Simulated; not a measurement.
**NaCl (Fm-3m): phonons and vibrational spectra**

The cell of NaCl (Fm-3m) is at rest. What are its phonons? After the zone centre comes a 4×4×4 q mesh on a 8×8×8 k mesh.

Main program and level: unnamed code; DFT PBEsol, scalar-relativistic, plane waves, PAW; PAW set soft_1.

The database entry behind the starting cell differs from later determinations by our own check (an axis about 0.4 % short against later determinations), so it need not match the best structure at ambient conditions.

**1. The starting structure**

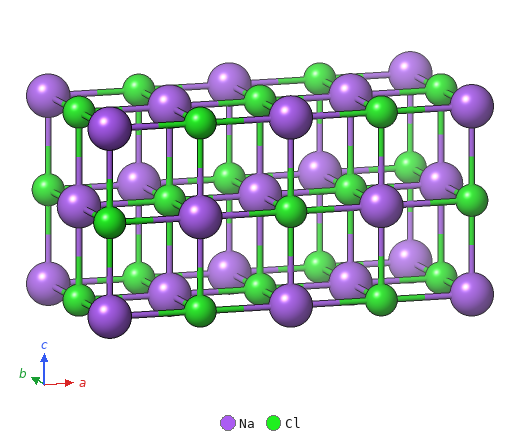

Start, viewed slightly off an axis; sodium purple, chlorine green. 2×1×1 cells are drawn. This picture shows the conventional cell, with its axes. Some periodic images of atoms are drawn too.

**2. Modes at Γ**

The cell comes from relaxations at this level that are not shown. The zone centre comes first: it holds the modes that light can see, as far as symmetry allows. The response to a homogeneous field gives the Born charges and the dielectric tensor, and its change with displacement the Raman tensors.

input.yaml reads:

```yaml
crystal:
  lattice:
    - [0.0, 2.8009365265, 2.8009365265]
    - [2.8009365265, 0.0, 2.8009365265]
    - [2.8009365265, 2.8009365265, 0.0]
  atoms:
    - { symbol: Na, position: [0.0, 0.0, 0.0] }
    - { symbol: Cl, position: [0.5, 0.5, 0.5] }
kpoints:
  mp_grid: { grid: [8, 8, 8] }
hamiltonian:
  xc: pbesol
  pseudopotentials: { kind: paw, paw: { folder: soft_1 }, xc_functional: pbe }
scf:
  occupations: { method: fixed }
output:
  eigenvalues: true
phonons:
  method: dfpt
  dielectric: true
  rigid_motions: translations
  raman: true
```

Command:

```bash
$ dft run input.yaml --threads 4 --pin off --max-ram 10240MiB --backend cpu --events-out ev --progress --plain --runs-dir out
```

Numbers of over 12 decimals in the logs are rounded to 6 here.

The log of the run:

```text
Engine: dft, aarch64-unknown-linux-gnu
Pseudopotentials: kind: paw
Pseudopotential: Na, paw, valence charge 9, recommended cutoff 420 eV (normal), soft_1/Na.paw
Pseudopotential: Cl, paw, valence charge 7, recommended cutoff 420 eV (normal), soft_1/Cl.paw
Functional definition: PBEsol
  exchange = pbesol_x
  correlation = pbesol_c
Crystal: 2 atoms, lattice volume = 43.948 Å³
Basis set: ecut = 420 eV, 869 PW (Γ), exchange–correlation on 54×54×54 points (8 copies of the dense FFT grid, shifted against one another)
Bands: 12, of which v1, the nominal top of the filled ones, is band 8 counted from 1 (7 counted from 0)
Symmetry: 48 space group operations
k-points: 59 of 512 (irreducible under 8 space group operations, time reversal used)
Non-local potential: Na, projectors of the file, l = 0: 3, l = 1: 2, l = 2: 1
Non-local potential: Cl, projectors of the file, l = 0: 2, l = 1: 2, l = 2: 1
PAW form: soft (Blöchl's): semilocal exchange-correlation on the pseudo side does not see the compensation charge
PAW frozen core: Na, regenerated for the run's functional, and the local potential with it (the file was generated under x = pbe(κ = 0.804, μ = 0.219515), c = pbe(β = 0.066725))
PAW frozen core: Cl, regenerated for the run's functional, and the local potential with it (the file was generated under x = pbe(κ = 0.804, μ = 0.219515), c = pbe(β = 0.066725))
PAW one-centre angular grid: Na, 110 points (default); XC on 64 Gauss nodes
PAW one-centre angular grid: Cl, 110 points (default); XC on 64 Gauss nodes
Initial density: superposition of atomic densities (chi_scale 0.1, normalization cell, long waves kept (reshape's long-wave potential 0.00 eV rms))
Initial wavefunctions: pseudopotential atomic-orbital guess
Functional: x = pbesol(κ = 0.804, μ = 0.123457), c = pbesol(β = 0.046)
SCF iter   1: F=—  HF=-2541.281299 eV  |F-HF|=—  |Δ(HF+E_count)|=         —  Δρ=7.40e-2  dr2=2.01e0  ethr=3.10e-3  ⟨swp⟩=4.7  Hψ=4114  notcnv=0  defer=111
preconditioner: auto → none  [insulator: Δε(μ)=3.858 eV  Ē_g=12.667 eV  n_scr=14 (ndim 8)  ℏωp=15.8 eV  f_vac=0.000  ε∞_Penn≈2.6]
SCF iter   2: F=—  HF=-2540.315338 eV  |F-HF|=—  |Δ(HF+E_count)|=   9.66e-1  Δρ=1.49e-2  dr2=1.15e-1  ethr=3.10e-3  ⟨swp⟩=3.0  Hψ=2066  notcnv=0  defer=69
SCF iter   3: F=—  HF=-2540.287764 eV  |F-HF|=—  |Δ(HF+E_count)|=   2.76e-2  Δρ=5.70e-3  dr2=1.34e-2  ethr=7.20e-4  ⟨swp⟩=3.0  Hψ=1251  notcnv=0  defer=112
SCF iter   4: F=—  HF=-2540.287595 eV  |F-HF|=—  |Δ(HF+E_count)|=   1.70e-4  Δρ=1.30e-3  dr2=1.10e-3  ethr=8.37e-5  ⟨swp⟩=2.9  Hψ=1374  notcnv=0  defer=114
SCF iter   5: F=—  HF=-2540.287742 eV  |F-HF|=—  |Δ(HF+E_count)|=   1.47e-4  Δρ=2.10e-4  dr2=1.57e-5  ethr=6.86e-6  ⟨swp⟩=2.0  Hψ=1066  notcnv=0  defer=114
SCF iter   6: F=—  HF=-2540.287765 eV  |F-HF|=—  |Δ(HF+E_count)|=   2.27e-5  Δρ=3.64e-5  dr2=3.78e-7  ethr=9.83e-8  ⟨swp⟩=2.0  Hψ=1181  notcnv=0  defer=114
SCF iter   7: F=—  HF=-2540.287763 eV  |F-HF|=—  |Δ(HF+E_count)|=   1.54e-6  Δρ=3.28e-6  dr2=2.01e-9  ethr=2.36e-9  ⟨swp⟩=2.8  Hψ=1180  notcnv=0  defer=2
SCF iter   8: F=-2540.287763 eV  HF=-2540.287763 eV  |F-HF|=2.09e-11  |Δ(HF+E_count)|=   2.47e-9  Δρ=3.92e-7  dr2=4.05e-11  ethr=1.00e-12  ⟨swp⟩=9.6  Hψ=5107  notcnv=0
SCF 1 converged in 8 iterations: F = -2540.287763 eV  dr2 = 4.05e-11
  greatest PAW one-centre occupation: 0.999 electrons in one spin orbital (limit 2), on the Na atom at site 0 (counted from 0), in its partial waves of l = 0
DFPT response loops at Γ: preconditioner auto → none (the input reference at scf.mixing.eps_inf says where Resta's filter doesn't serve); β = 0.50; Broyden in place of MSR1
── the response to a field inside a basis, on 8×8×8 k-points: an SCF that follows is theirs, and a resumed run solves both again ──
Bands: 9, of which v1, the nominal top of the filled ones, is band 8 counted from 1 (7 counted from 0)
k-points: 60 of 512 (irreducible under 12 space group operations)
Initial density: handed on by an earlier stage of this run
Initial wavefunctions: pseudopotential atomic-orbital guess (no wavefunctions were taken with the density)
Eigensolver: Dense (60 Hₖ)
SCF iter   1: F=—  HF=-2540.286253 eV  |F-HF|=—  |Δ(HF+E_count)|=         —  Δρ=5.78e-5  dr2=2.15e-7  ethr=1.00e-1
preconditioner: auto → none  [insulator: Δε(μ)=5.164 eV  Ē_g=18.688 eV  n_scr=14 (ndim 8)  ℏωp=21.0 eV  f_vac=0.020  ε∞_Penn≈2.3]
SCF iter   2: F=—  HF=-2540.286253 eV  |F-HF|=—  |Δ(HF+E_count)|=   5.04e-7  Δρ=2.74e-5  dr2=4.66e-8  ethr=1.34e-9
SCF iter   3: F=—  HF=-2540.286254 eV  |F-HF|=—  |Δ(HF+E_count)|=   1.85e-7  Δρ=5.02e-6  dr2=3.31e-9  ethr=2.91e-10
SCF iter   4: F=-2540.286254 eV  HF=-2540.286254 eV  |F-HF|=2.32e-11  |Δ(HF+E_count)|=   3.71e-9  Δρ=4.28e-7  dr2=4.58e-11  ethr=2.07e-11
SCF 1 converged in 4 iterations: F = -2540.286254 eV  dr2 = 4.58e-11
DFPT response loops at Γ: mixed as the last ones told, above
DFPT response loops at Γ: mixed as the last ones told, above
DFPT response loops at Γ: mixed as the last ones told, above
SCF converged after 8 iterations
Free energy (F): -2540.287763 eV
Harris-Foulkes:  -2540.287763 eV  (|F-HF|=2.09e-11)
Internal energy: -2540.287763 eV  (E = F + TS)
E sigma→0 (E₀):  -2540.287763 eV
Fermi energy:    1.143318 eV
--- Per-component energies (eV) ---
  E_band       = -232.405102
  E_kinetic    = 266.725948
  E_local      = -1668.073785  (includes V_loc(G=0)·N_el)
  E_nonlocal   = 310.396881
  E_hartree    = 561.723394
  E_xc         = -143.494831
  E_vxc        = -164.047269  (∫ρ·V_xc dr)
  E_paw        = -925.173412  (= ΣΔE_a)
  E_vpaw       = -100.853687  (= ΣTr[D̂ρ^β])
  E_aug_tail   = 0.000128  (compensation charges beyond the density's cutoff)
  E_ewald      = -942.525211
  E_core_change = 0.133126  (= ΣΔE_core)
  E_smearing   = -0.000000  (= −TS)
  E_closure    = -0.000000  (closes the sum)
  Σ components = -2540.287763   (vs F -2540.287763, Δ=0.00e0)
--- Band table (eV; the first three rows and the last of 59) ---
  k-point 0: bands = [... 4 lower, -11.5444, 1.1433, 1.1433, 1.1433, 6.1560, 12.0580, 12.0580, 12.0580]
  k-point 1: bands = [... 4 lower, -11.4938, 0.7508, 1.0999, 1.0999, 6.6678, 11.5202, 12.2542, 12.2542]
  k-point 2: bands = [... 4 lower, -11.3681, -0.0172, 0.9986, 0.9986, 7.6419, 11.0014, 12.3623, 12.3623]
  k-point 58: bands = [... 4 lower, -11.1120, -0.1154, -0.1154, 0.3475, 9.9397, 10.6872, 10.6872, 12.4174]
--- Phonons (Γ-DFPT): 2 representative perturbations + reference, on 59 of 512 k-points (Σ response iterations 6) ---
  k mesh reduced under 8 symmetry operations, with k and −k counted as one. Each operation leaves every solved perturbation unchanged. A smaller set is not considered because the run solves the response to a homogeneous field
  ASR residual: 6.162e-4 → 0.000e0 eV/Å²; symmetrization residual: 5.651e-6 eV/Å²
  ASR residual per site (eV/Å²): 1.98e-6 6.16e-4
  Γ frequencies (cm⁻¹): 0.00 0.00 0.00 166.29 166.29 166.29
  ε∞ (high-frequency dielectric tensor):
        2.564667    -0.000000    -0.000000
        0.000000     2.564667    -0.000000
        0.000000     0.000000     2.564667
  ε⁰ (static dielectric tensor: ions relaxed, cell fixed):
        6.024378     0.000000    -0.000000
        0.000000     6.024378    -0.000000
       -0.000000    -0.000000     6.024378
  ε⁰ − ε∞ (ionic part):
        3.459710     0.000000    -0.000000
        0.000000     3.459710    -0.000000
       -0.000000    -0.000000     3.459710
  softest optical mode at Γ: 166.29 cm⁻¹; the repairs (sum rule, projections) moved no ω² at Γ by more than (2.26 cm⁻¹)²
  Born effective charges Z* (e; rows j = field, columns β = displacement):
    site 0:
         1.09162    0.00000   -0.00000
         0.00000    1.09162    0.00000
         0.00000   -0.00000    1.09162
    site 1:
        -1.09162   -0.00000    0.00000
         0.00000   -1.09162   -0.00000
         0.00000    0.00000   -1.09162
  Z* charge neutrality: 6.675e-6 e pre-enforcement
  k-mesh period / interband length: 31.7 Å / 1.31 Å = 24.16 at k = (0.0000, 0.0000, 0.0000), direct gap 5.013 eV — 14 or more, which is no proof of convergence
  Raman tensors (in the event stream and the table raman_tensors.tsv): an entry may err by 2.6e-4 Å², one of the second-order susceptibility by 1.9e-20 pm/V (basis, points and sum rule); their sum over the sites missed zero by 2.012e-21 Å² ahead of its enforcement
  optical modes at Γ without the LO–TO term, one row a degenerate level:
      ω (cm⁻¹)  modes    IR ((D/Å)²/amu)  static Raman (Å⁴/amu)  depolarisation
        166.29      3             5.9140                 0.0000               —
  optical modes at Γ + LO–TO along q̂ = [1.0000, 0.0000, 0.0000]:
      ω (cm⁻¹)  modes    IR ((D/Å)²/amu)  static Raman (Å⁴/amu)  depolarisation
        166.29      2             3.9427                 0.0000               —
        254.87      1             1.9713                 0.0000               —
  optical modes at Γ + LO–TO along q̂ = [0.0000, 1.0000, 0.0000]:
      ω (cm⁻¹)  modes    IR ((D/Å)²/amu)  static Raman (Å⁴/amu)  depolarisation
        166.29      2             3.9427                 0.0000               —
        254.87      1             1.9713                 0.0000               —
  optical modes at Γ + LO–TO along q̂ = [0.0000, 0.0000, 1.0000]:
      ω (cm⁻¹)  modes    IR ((D/Å)²/amu)  static Raman (Å⁴/amu)  depolarisation
        166.29      2             3.9427                 0.0000               —
        254.87      1             1.9713                 0.0000               —
```

Elapsed: 30 s, on 4 threads of Arm Neoverse V2, shared host; peak memory 0.6 GiB; 2 min of CPU time.

In the SCF lines HF is the Harris–Foulkes energy and dr2 the Hartree energy of the density residual, in eV; the loop may stop once dr2 is under the threshold and the program's other checks hold. Hψ counts applications of the Hamiltonian.

Numbers from this step:

| Quantity | Value |
| --- | --- |
| gap on the k-mesh | 5.013 eV |
| volume per atom | 21.97 Å³ |
| sum-rule residual before enforcement | 6.16e-4 eV/Å² |
| miss of the charge sum rule | 6.68e-6 e |
| point group | m-3m |
| highest optical mode at the zone centre (no LO-TO term) | 166.3 cm⁻¹ |
| lowest optical zone-centre mode | 166.3 cm⁻¹ |
| mean high-frequency dielectric constant | 2.565 |
| largest Born charge (third of the trace) | 1.092 e |
| mean static dielectric constant | 6.024 |
| top of the zone-centre spectrum with the field | 254.9 cm⁻¹ |

Without the LO-TO term. Patterns of degenerate modes are one choice out of their space. The modes at Γ (shares of kinetic energy by element, %):

| mode | frequency (cm⁻¹) | symmetry | Na % | Cl % |
| --- | --- | --- | --- | --- |
| 1 | 0.0 | acoustic | 39 | 61 |
| 2 | 0.0 | acoustic | 39 | 61 |
| 3 | 0.0 | acoustic | 39 | 61 |
| 4 | 166.3 | T1u | 61 | 39 |
| 5 | 166.3 | T1u | 61 | 39 |
| 6 | 166.3 | T1u | 61 | 39 |

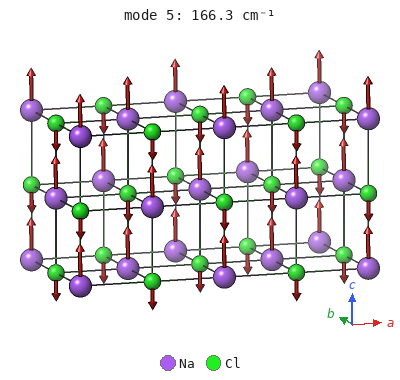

Displacement patterns of mode 5 at Γ; arrows are exaggerated. 2×1×1 conventional cells are drawn. Some periodic images of atoms are drawn too.

Optical modes at the zone centre, without and with the macroscopic field of the longitudinal modes; each column is sorted by frequency, so a row need not hold one and the same mode. Modes with and without the field, by row:

| rank among optical modes | no field (cm⁻¹) | q along (1, 0, 0) (cm⁻¹) |
| --- | --- | --- |
| 1 | 166.3 | 166.3 |
| 2 | 166.3 | 166.3 |
| 3 | 166.3 | 254.9 |

Born charge (rows field, columns displacement) (e), principal values of the symmetric part by kind of site:

| atom | atoms with these values | low | middle | high | mean |
| --- | --- | --- | --- | --- | --- |
| Na1 | 1 | 1.09 | 1.09 | 1.09 | 1.09 |
| Cl2 | 1 | -1.09 | -1.09 | -1.09 | -1.09 |

In full for Cl2:

```
-1.09  0.00  0.00
 0.00 -1.09  0.00
 0.00  0.00 -1.09
```

High-frequency dielectric tensor:

```
2.56 0.00 0.00
0.00 2.56 0.00
0.00 0.00 2.56
```

Static dielectric tensor (ions relaxed, fixed cell):

```
6.02 0.00 0.00
0.00 6.02 0.00
0.00 0.00 6.02
```

Transverse modes. Lines of the infrared spectrum (strongest = 100):

| position (cm⁻¹) | label | relative intensity |
| --- | --- | --- |
| 166 | T1u | 100 |

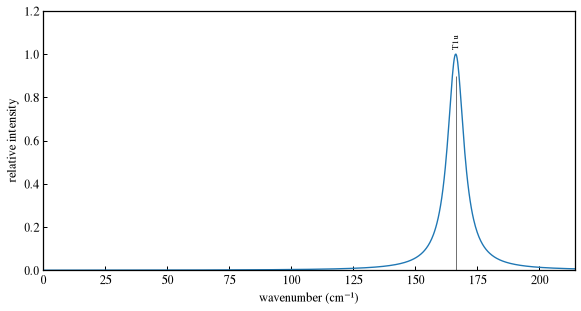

The infrared spectrum, broadened with Lorentzians of width 8 cm⁻¹; bars mark the lines.

Before it was imposed, the acoustic sum rule was missed by 6.2e-4 eV/Å² and the charge sum rule by 6.7e-6 e. Small misses are needed for a sound result but don't prove that mesh and cutoff are converged. The lowest optical mode is real, 166 cm⁻¹.

(Part 1 of 2 ends here.)

[Logs are printed without paths, hosts, clocks, repeated set-up lines and the standing remarks that a program may print on its own settings, such as how far it seeks lower states.]

[Hosts, paths, dates, database ids (printed as entryN), source tags and the programs' standing remarks are cut or masked in the printed files.]
